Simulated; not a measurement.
# Ga16BH3N16: geometry relaxation (part 1 of 4)

System: Ga16BH3N16 (slab, 36 atoms in the cell).
Method: DFT PBE+D3(BJ), scalar-relativistic, plane waves, PAW, no spin polarisation.

The structure derives from an entry of the Crystallography Open Database. The input holds or restrains some coordinates. Forces given for the steps count only the free coordinates. It belongs to a series of runs on one base structure; here: 1 BH3 a cell, tilted, over a top Ga site. Figures and captions count atoms from 1; the log counts them from 0 in places.

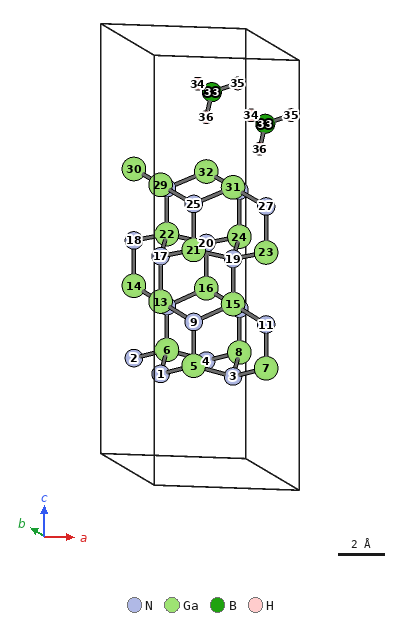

*The input geometry (ball-and-stick view of the cell of the calculation, with the vacuum cut short, seen slightly off an axis; atoms are numbered from 1 in the order of the input). An atom can appear more than once, as a periodic image.*

**Input**
```yaml
crystal:
  lattice:
    - [6.3931260417, 0.0, 0.0]
    - [-3.1965630209, 5.5366095617, 0.0]
    - [0.0, 0.0, 27.811779291]
  atoms:
    - { symbol: "N", position: [0.1666666667, 0.3333333333, 0.2876479033] }
    - { symbol: "N", position: [0.1666666667, 0.8333333333, 0.2876479033] }
    - { symbol: "N", position: [0.6666666667, 0.3333333333, 0.2876479033] }
    - { symbol: "N", position: [0.6666666667, 0.8333333333, 0.2876479033] }
    - { symbol: Ga, position: [0.3333333333, 0.1666666667, 0.3107540386] }
    - { symbol: Ga, position: [0.3333333333, 0.6666666667, 0.3107540386] }
    - { symbol: Ga, position: [0.8333333333, 0.1666666667, 0.3107540386] }
    - { symbol: Ga, position: [0.8333333333, 0.6666666667, 0.3107540386] }
    - { symbol: "N", position: [0.3333333333, 0.1666666667, 0.3812875619] }
    - { symbol: "N", position: [0.3333333333, 0.6666666667, 0.3812875619] }
    - { symbol: "N", position: [0.8333333333, 0.1666666667, 0.3812875619] }
    - { symbol: "N", position: [0.8333333333, 0.6666666667, 0.3812875619] }
    - { symbol: Ga, position: [0.1666666667, 0.3333333333, 0.4043936972] }
    - { symbol: Ga, position: [0.1666666667, 0.8333333333, 0.4043936972] }
    - { symbol: Ga, position: [0.6666666667, 0.3333333333, 0.4043936972] }
    - { symbol: Ga, position: [0.6666666667, 0.8333333333, 0.4043936972] }
    - { symbol: "N", position: [0.1666666667, 0.3333333333, 0.477349829] }
    - { symbol: "N", position: [0.1666666667, 0.8333333333, 0.477349829] }
    - { symbol: "N", position: [0.6666666667, 0.3333333333, 0.477349829] }
    - { symbol: "N", position: [0.6666666667, 0.8333333333, 0.477349829] }
    - { symbol: Ga, position: [0.3333333333, 0.1666666667, 0.4974643532] }
    - { symbol: Ga, position: [0.3333333333, 0.6666666667, 0.4974643532] }
    - { symbol: Ga, position: [0.8333333333, 0.1666666667, 0.4974643532] }
    - { symbol: Ga, position: [0.8333333333, 0.6666666667, 0.4974643532] }
    - { symbol: "N", position: [0.3333333333, 0.1666666667, 0.5716428216] }
    - { symbol: "N", position: [0.3333333333, 0.6666666667, 0.5716428216] }
    - { symbol: "N", position: [0.8333333333, 0.1666666667, 0.5716428216] }
    - { symbol: "N", position: [0.8333333333, 0.6666666667, 0.5716428216] }
    - { symbol: Ga, position: [0.1666666667, 0.3333333333, 0.592583664] }
    - { symbol: Ga, position: [0.1666666667, 0.8333333333, 0.592583664] }
    - { symbol: Ga, position: [0.6666666667, 0.3333333333, 0.592583664] }
    - { symbol: Ga, position: [0.6666666667, 0.8333333333, 0.592583664] }
    - { symbol: B, position: [0.7501779432, 0.9563239482, 0.715038972] }
    - { symbol: H, position: [0.7131319316, 1.1198479901, 0.7200440456] }
    - { symbol: H, position: [0.9387895608, 0.9855508833, 0.7290833809] }
    - { symbol: H, position: [0.6666666667, 0.8333333333, 0.6803162745] }
basis:
  ecutwfc: 420
kpoints:
  mp_grid: { grid: [3, 3, 1] }
hamiltonian:
  xc: pbe
  dispersion: d3bj
scf:
  occupations: { method: gaussian, width: 0.05 }
output:
  forces: true
  eigenvalues: true
  write_density: true
  write_potential: true
  elf: true
  volumetric_format: npy
relax:
  adjacent_minimum: "off"
  f_tol: 0.04
  max_steps: 100
  constraints: [{ sites: [0, 1, 2, 3, 4, 5, 6, 7, 8, 9, 10, 11, 12, 13, 14, 15] }]
efield:
  axis: 3
  dipole_correction: true
  ramp_width: 0.04
```

Machine: 4 threads of Intel Xeon (Sapphire Rapids), 32 GiB of memory available, shared host.

Command:
```bash
dft run input.yaml --threads 4 --pin off --max-ram 10240MiB --backend cpu --events-out ev --progress --plain --runs-dir out
```

**Log**
```
Engine: dft, x86_64-unknown-linux-gnu
Pseudopotentials: kind: paw
Pseudopotential: N, paw, valence charge 5, recommended cutoff 420 eV (normal), N.paw
Pseudopotential: Ga, paw, valence charge 13, recommended cutoff 420 eV (normal), Ga.paw
Pseudopotential: B, paw, valence charge 3, recommended cutoff 420 eV (normal), B.paw
Pseudopotential: H, paw, valence charge 1, recommended cutoff 420 eV (normal), H.paw
Functional definition: PBE
  parameter kappa = 0.804
  parameter beta = 0.06672455060314922
  exchange = pbe_x(kappa = kappa, mu = beta*pi^2/3)
  correlation = pbe_c(beta = beta)
Crystal: 36 atoms, lattice volume = 984.432 Å³
Basis set: ecut = 420 eV, 19293 PW (Γ), exchange–correlation on 90×90×384 points (8 copies of the dense FFT grid, shifted against one another)
Bands: 183, of which v1, the nominal top of the filled ones, is band 147 counted from 1 (146 counted from 0)
Symmetry: 1 space group operations
Space group: P1 (ITA 1), of the structure as read, at distance tolerance 9.9e-5 Å
k-points: 5 of 9 (time reversal used)
Non-local potential: N, projectors of the file, l = 0: 2, l = 1: 2, l = 2: 1
Non-local potential: Ga, projectors of the file, l = 0: 2, l = 1: 2, l = 2: 3, l = 3: 1
Non-local potential: B, projectors of the file, l = 0: 2, l = 1: 2, l = 2: 1
Non-local potential: H, projectors of the file, l = 0: 2, l = 1: 1
PAW form: soft (Blöchl's): semilocal exchange-correlation on the pseudo side does not see the compensation charge
PAW one-centre angular grid: N, 110 points (default); XC on 64 Gauss nodes
PAW one-centre angular grid: Ga, 590 points (default); XC on 64 Gauss nodes
PAW one-centre angular grid: B, 110 points (default); XC on 64 Gauss nodes
PAW one-centre angular grid: H, 110 points (default); XC on 64 Gauss nodes
Initial density: superposition of atomic densities (neutral atoms: chi_scale 0, normalization atom), corrected by the library's trained network
Initial wavefunctions: pseudopotential atomic-orbital guess
Functional: x = pbe(κ = 0.804, μ = 0.2195149727645171), c = pbe(β = 0.06672455060314922)
SCF iter   1: F=—  HF=-66882.658251 eV  |F-HF|=—  |Δ(HF+E_count)|=         —  Δρ=1.03e-2  dr2=7.99e0  ethr=1.77e-3  p=0.578 e·Å  D=1.06e-1 V/Å  ΔV_dip=-2.95 eV  dr2_dipole=4.92e0  V_vac-E_F(+/−)=4.45/7.41 eV  ⟨swp⟩=6.4  Hψ=3766  notcnv=0  defer=107
efield: sawtooth ramp at fractional position 0.9884 (placed from the atoms, in the widest stretch of the axis that holds none; the zero of the levels goes with the place), width 0.0400; the density the first Hamiltonian is built on has a dipole p = 0.578 e·Å; the dipole correction subtracts the counter field D = 1.06e-1 V/Å, which shifts the + side's vacuum level by -2.95 eV against the − side's; the planar-averaged density in the ramp window peaks in size at 1.9e-5 e/Å³
preconditioner: auto → LDOS  [metal: Δε(μ)=0.044 eV  Ē_g=15.459 eV  σ=0.050 eV  W_gap=0.46  n_scr=174 (ndim 8)  ℏωp=20.3 eV  f_vac=0.548  D(μ)=25.18/eV (n_scr^D=162)  β→1.0]
SCF iter   2: F=—  HF=-66882.684625 eV  |F-HF|=—  |Δ(HF+E_count)|=   2.64e-2  Δρ=1.90e-2  dr2=1.22e1  ethr=1.77e-3  p=0.678 e·Å  D=1.25e-1 V/Å  ΔV_dip=-3.47 eV  dr2_dipole=6.75e0  V_vac-E_F(+/−)=4.18/7.64 eV  ⟨swp⟩=2.0  Hψ=1077  notcnv=0  defer=136
SCF iter   3: F=—  HF=-66882.514940 eV  |F-HF|=—  |Δ(HF+E_count)|=   1.70e-1  Δρ=7.69e-3  dr2=2.68e-1  ethr=1.77e-3  p=0.649 e·Å  D=1.19e-1 V/Å  ΔV_dip=-3.32 eV  dr2_dipole=4.18e-3  V_vac-E_F(+/−)=4.26/7.58 eV  ⟨swp⟩=1.0  Hψ=760  notcnv=0  defer=136
SCF iter   4: F=—  HF=-66882.539354 eV  |F-HF|=—  |Δ(HF+E_count)|=   2.44e-2  Δρ=7.95e-3  dr2=3.43e-1  ethr=9.12e-5  p=0.639 e·Å  D=1.17e-1 V/Å  ΔV_dip=-3.27 eV  dr2_dipole=3.66e-4  V_vac-E_F(+/−)=4.25/7.51 eV  ⟨swp⟩=2.0  Hψ=1232  notcnv=0  defer=155
SCF iter   5: F=—  HF=-66882.487834 eV  |F-HF|=—  |Δ(HF+E_count)|=   5.15e-2  Δρ=1.26e-3  dr2=3.34e-2  ethr=9.12e-5  p=0.650 e·Å  D=1.20e-1 V/Å  ΔV_dip=-3.32 eV  dr2_dipole=2.26e-3  V_vac-E_F(+/−)=4.28/7.61 eV  ⟨swp⟩=2.0  Hψ=1141  notcnv=0  defer=145
SCF iter   6: F=—  HF=-66882.489155 eV  |F-HF|=—  |Δ(HF+E_count)|=   1.32e-3  Δρ=1.36e-3  dr2=1.32e-1  ethr=1.14e-5  p=0.659 e·Å  D=1.21e-1 V/Å  ΔV_dip=-3.37 eV  dr2_dipole=6.54e-2  V_vac-E_F(+/−)=4.26/7.63 eV  ⟨swp⟩=2.0  Hψ=1014  notcnv=0  defer=145
SCF iter   7: F=—  HF=-66882.487733 eV  |F-HF|=—  |Δ(HF+E_count)|=   1.42e-3  Δρ=7.43e-4  dr2=2.87e-2  ethr=1.14e-5  p=0.663 e·Å  D=1.22e-1 V/Å  ΔV_dip=-3.39 eV  dr2_dipole=1.29e-2  V_vac-E_F(+/−)=4.27/7.66 eV  ⟨swp⟩=1.4  Hψ=772  notcnv=0  defer=145
SCF iter   8: F=—  HF=-66882.487101 eV  |F-HF|=—  |Δ(HF+E_count)|=   6.32e-4  Δρ=3.58e-4  dr2=3.24e-3  ethr=9.75e-6  p=0.663 e·Å  D=1.22e-1 V/Å  ΔV_dip=-3.39 eV  dr2_dipole=4.88e-5  V_vac-E_F(+/−)=4.28/7.67 eV  ⟨swp⟩=1.0  Hψ=770  notcnv=0  defer=145
SCF iter   9: F=—  HF=-66882.486988 eV  |F-HF|=—  |Δ(HF+E_count)|=   1.13e-4  Δρ=3.36e-4  dr2=1.40e-2  ethr=1.10e-6  p=0.662 e·Å  D=1.22e-1 V/Å  ΔV_dip=-3.39 eV  dr2_dipole=6.72e-3  V_vac-E_F(+/−)=4.30/7.68 eV  ⟨swp⟩=2.2  Hψ=1450  notcnv=0  defer=145  recentre
SCF iter  10: F=—  HF=-66882.486927 eV  |F-HF|=—  |Δ(HF+E_count)|=   6.09e-5  Δρ=2.15e-4  dr2=4.88e-3  ethr=1.10e-6  p=0.662 e·Å  D=1.22e-1 V/Å  ΔV_dip=-3.38 eV  dr2_dipole=1.91e-3  V_vac-E_F(+/−)=4.29/7.68 eV  ⟨swp⟩=2.0  Hψ=1275  notcnv=0  defer=145
SCF iter  11: F=—  HF=-66882.486834 eV  |F-HF|=—  |Δ(HF+E_count)|=   9.31e-5  Δρ=1.15e-4  dr2=1.34e-3  ethr=1.10e-6  p=0.662 e·Å  D=1.22e-1 V/Å  ΔV_dip=-3.38 eV  dr2_dipole=5.03e-4  V_vac-E_F(+/−)=4.29/7.67 eV  ⟨swp⟩=1.0  Hψ=770  notcnv=0  defer=145
SCF iter  12: F=—  HF=-66882.486815 eV  |F-HF|=—  |Δ(HF+E_count)|=   1.87e-5  Δρ=6.43e-5  dr2=9.77e-5  ethr=4.57e-7  p=0.661 e·Å  D=1.22e-1 V/Å  ΔV_dip=-3.38 eV  dr2_dipole=1.43e-5  V_vac-E_F(+/−)=4.29/7.67 eV  ⟨swp⟩=2.0  Hψ=840  notcnv=0  defer=145
SCF iter  13: F=—  HF=-66882.486818 eV  |F-HF|=—  |Δ(HF+E_count)|=   2.34e-6  Δρ=5.81e-5  dr2=7.19e-5  ethr=1.36e-8  p=0.661 e·Å  D=1.22e-1 V/Å  ΔV_dip=-3.38 eV  dr2_dipole=2.81e-5  V_vac-E_F(+/−)=4.29/7.67 eV  ⟨swp⟩=26.8  Hψ=12116  notcnv=0
SCF iter  14: F=—  HF=-66882.486821 eV  |F-HF|=—  |Δ(HF+E_count)|=   3.01e-6  Δρ=4.78e-5  dr2=4.34e-5  ethr=2.44e-8  p=0.661 e·Å  D=1.22e-1 V/Å  ΔV_dip=-3.38 eV  dr2_dipole=1.07e-5  V_vac-E_F(+/−)=4.29/7.67 eV  ⟨swp⟩=1.0  Hψ=770  notcnv=0
SCF iter  15: F=-66882.486821 eV  HF=-66882.486823 eV  |F-HF|=2.11e-6  |Δ(HF+E_count)|=   2.47e-6  Δρ=2.57e-5  dr2=8.65e-6  ethr=1.36e-8  p=0.661 e·Å  D=1.22e-1 V/Å  ΔV_dip=-3.38 eV  dr2_dipole=3.19e-8  V_vac-E_F(+/−)=4.29/7.67 eV  ⟨swp⟩=16.4  Hψ=9699  notcnv=0
SCF 1 converged in 15 iterations: F = -66882.486821 eV  dr2 = 8.65e-6
  greatest PAW one-centre occupation: 0.996 electrons in one spin orbital (limit 2), on the Ga atom at site 13 (counted from 0), in its partial waves of l = 2
relax step   1: F+E_penalty+E_count = -66882.48682107 eV  Δ(F+E_penalty+E_count) = +0.000e0 eV  max|allowed force component| = 1.575e0 eV/Å  Δτ_max = 0.0000 Å  (15 SCF iters, dr2 threshold 4.00e-5 eV, accepted)
Initial density: handed on by an earlier stage of this run
Initial wavefunctions: those handed on with the density
iter 1 solved again at ethr=8.70e-5 eV; its pass at ethr=3.10e-3 eV (dr2=2.56e-1 eV) is discarded
SCF iter   1: F=—  HF=-66882.825994 eV  |F-HF|=—  |Δ(HF+E_count)|=         —  Δρ=4.68e-3  dr2=2.30e-1  ethr=8.70e-5  p=0.661 e·Å  D=1.22e-1 V/Å  ΔV_dip=-3.38 eV  dr2_dipole=2.17e-2  V_vac-E_F(+/−)=4.29/7.67 eV  ⟨swp⟩=2.0  Hψ=2867  notcnv=0  defer=142
efield: sawtooth ramp at fractional position 0.9884 (handed on by an earlier solve), width 0.0400; the density the first Hamiltonian is built on has a dipole p = 0.661 e·Å; the dipole correction subtracts the counter field D = 1.22e-1 V/Å, which shifts the + side's vacuum level by -3.38 eV against the − side's; the planar-averaged density in the ramp window peaks in size at 7.2e-6 e/Å³
preconditioner: auto → LDOS  [metal: Δε(μ)=0.028 eV  Ē_g=15.423 eV  σ=0.050 eV  W_gap=0.29  n_scr=174 (ndim 8)  ℏωp=20.3 eV  f_vac=0.545  D(μ)=44.98/eV (n_scr^D=366)  β→1.0]
SCF iter   2: F=—  HF=-66882.894916 eV  |F-HF|=—  |Δ(HF+E_count)|=   6.89e-2  Δρ=3.51e-3  dr2=4.67e-1  ethr=7.82e-5  p=0.670 e·Å  D=1.23e-1 V/Å  ΔV_dip=-3.43 eV  dr2_dipole=1.17e-1  V_vac-E_F(+/−)=4.24/7.67 eV  ⟨swp⟩=3.2  Hψ=1693  notcnv=0  defer=142  recentre
SCF iter   3: F=—  HF=-66882.828470 eV  |F-HF|=—  |Δ(HF+E_count)|=   6.64e-2  Δρ=1.43e-3  dr2=2.91e-2  ethr=7.82e-5  p=0.650 e·Å  D=1.20e-1 V/Å  ΔV_dip=-3.32 eV  dr2_dipole=6.82e-3  V_vac-E_F(+/−)=4.34/7.67 eV  ⟨swp⟩=3.0  Hψ=1350  notcnv=0  defer=142
SCF iter   4: F=—  HF=-66882.833770 eV  |F-HF|=—  |Δ(HF+E_count)|=   5.30e-3  Δρ=5.16e-4  dr2=3.33e-3  ethr=9.91e-6  p=0.630 e·Å  D=1.16e-1 V/Å  ΔV_dip=-3.22 eV  dr2_dipole=7.58e-4  V_vac-E_F(+/−)=4.45/7.67 eV  ⟨swp⟩=2.2  Hψ=1121  notcnv=0  defer=142
SCF iter   5: F=—  HF=-66882.833689 eV  |F-HF|=—  |Δ(HF+E_count)|=   8.11e-5  Δρ=6.31e-4  dr2=1.93e-3  ethr=1.13e-6  p=0.634 e·Å  D=1.17e-1 V/Å  ΔV_dip=-3.24 eV  dr2_dipole=1.68e-5  V_vac-E_F(+/−)=4.42/7.66 eV  ⟨swp⟩=2.4  Hψ=1532  notcnv=0  defer=143
SCF iter   6: F=—  HF=-66882.833409 eV  |F-HF|=—  |Δ(HF+E_count)|=   2.81e-4  Δρ=1.06e-4  dr2=4.37e-4  ethr=6.58e-7  p=0.634 e·Å  D=1.17e-1 V/Å  ΔV_dip=-3.24 eV  dr2_dipole=2.15e-4  V_vac-E_F(+/−)=4.43/7.67 eV  ⟨swp⟩=2.0  Hψ=1497  notcnv=0  defer=143
SCF iter   7: F=—  HF=-66882.833422 eV  |F-HF|=—  |Δ(HF+E_count)|=   1.34e-5  Δρ=5.05e-5  dr2=1.45e-4  ethr=1.49e-7  p=0.634 e·Å  D=1.17e-1 V/Å  ΔV_dip=-3.24 eV  dr2_dipole=7.70e-5  V_vac-E_F(+/−)=4.43/7.67 eV  ⟨swp⟩=2.0  Hψ=1153  notcnv=0  defer=143
SCF iter   8: F=-66882.833334 eV  HF=-66882.833422 eV  |F-HF|=8.74e-5  |Δ(HF+E_count)|=   3.14e-7  Δρ=4.18e-5  dr2=7.35e-5  ethr=3.40e-8  p=0.634 e·Å  D=1.17e-1 V/Å  ΔV_dip=-3.24 eV  dr2_dipole=2.93e-5  V_vac-E_F(+/−)=4.43/7.67 eV  ⟨swp⟩=23.0  Hψ=10262  notcnv=0
SCF 2 converged in 8 iterations: F = -66882.833334 eV  dr2 = 7.35e-5
[... from here on the iterations of each SCF are left out, up to the last one ...]
relax step   2: F+E_penalty+E_count = -66882.83333419 eV  Δ(F+E_penalty+E_count) = -3.465e-1 eV  max|allowed force component| = 7.226e-1 eV/Å  Δτ_max = 0.1949 Å  (8 SCF iters, dr2 threshold 1.00e-4 eV, accepted)
[... from here on the SCF iterations and repeated set-up lines of each step are left out, up to the last step ...]
SCF 3 converged in 11 iterations: F = -66883.104455 eV  dr2 = 1.61e-5
relax step   3: F+E_penalty+E_count = -66883.10445516 eV  Δ(F+E_penalty+E_count) = -2.711e-1 eV  max|allowed force component| = 9.332e-1 eV/Å  Δτ_max = 0.1947 Å  (11 SCF iters, dr2 threshold 3.26e-5 eV, accepted)
SCF 4 converged in 11 iterations: F = -66883.465171 eV  dr2 = 5.47e-5
relax step   4: F+E_penalty+E_count = -66883.46517117 eV  Δ(F+E_penalty+E_count) = -3.607e-1 eV  max|allowed force component| = 1.008e0 eV/Å  Δτ_max = 0.1948 Å  (11 SCF iters, dr2 threshold 1.00e-4 eV, accepted)
SCF 5 converged in 9 iterations: F = -66883.911876 eV  dr2 = 9.32e-5
relax step   5: F+E_penalty+E_count = -66883.91187626 eV  Δ(F+E_penalty+E_count) = -4.467e-1 eV  max|allowed force component| = 8.344e-1 eV/Å  Δτ_max = 0.1945 Å  (9 SCF iters, dr2 threshold 1.00e-4 eV, accepted)
SCF 6 converged in 9 iterations: F = -66884.361727 eV  dr2 = 8.56e-5
relax step   6: F+E_penalty+E_count = -66884.36172678 eV  Δ(F+E_penalty+E_count) = -4.499e-1 eV  max|allowed force component| = 8.446e-1 eV/Å  Δτ_max = 0.1943 Å  (9 SCF iters, dr2 threshold 1.00e-4 eV, accepted)
SCF 7 converged in 9 iterations: F = -66884.768043 eV  dr2 = 7.36e-5
relax step   7: F+E_penalty+E_count = -66884.76804267 eV  Δ(F+E_penalty+E_count) = -4.063e-1 eV  max|allowed force component| = 7.495e-1 eV/Å  Δτ_max = 0.1947 Å  (9 SCF iters, dr2 threshold 1.00e-4 eV, accepted)
SCF 8 converged in 9 iterations: F = -66885.066923 eV  dr2 = 7.50e-5
relax step   8: F+E_penalty+E_count = -66885.06692279 eV  Δ(F+E_penalty+E_count) = -2.989e-1 eV  max|allowed force component| = 4.220e-1 eV/Å  Δτ_max = 0.1949 Å  (9 SCF iters, dr2 threshold 1.00e-4 eV, accepted)
SCF 9 converged in 7 iterations: F = -66885.275256 eV  dr2 = 2.51e-5
relax step   9: F+E_penalty+E_count = -66885.27525646 eV  Δ(F+E_penalty+E_count) = -2.083e-1 eV  max|allowed force component| = 1.884e-1 eV/Å  Δτ_max = 0.1950 Å  (7 SCF iters, dr2 threshold 5.65e-5 eV, accepted)
SCF 10 converged in 9 iterations: F = -66885.382797 eV  dr2 = 3.14e-6
```

Time and hardware: the PBE+D3(BJ) relaxation behind this (36 atoms in its input) took 12 min on 4 threads of Intel Xeon Platinum 8488C (Sapphire Rapids). The machine was shared, and the program was a development build.
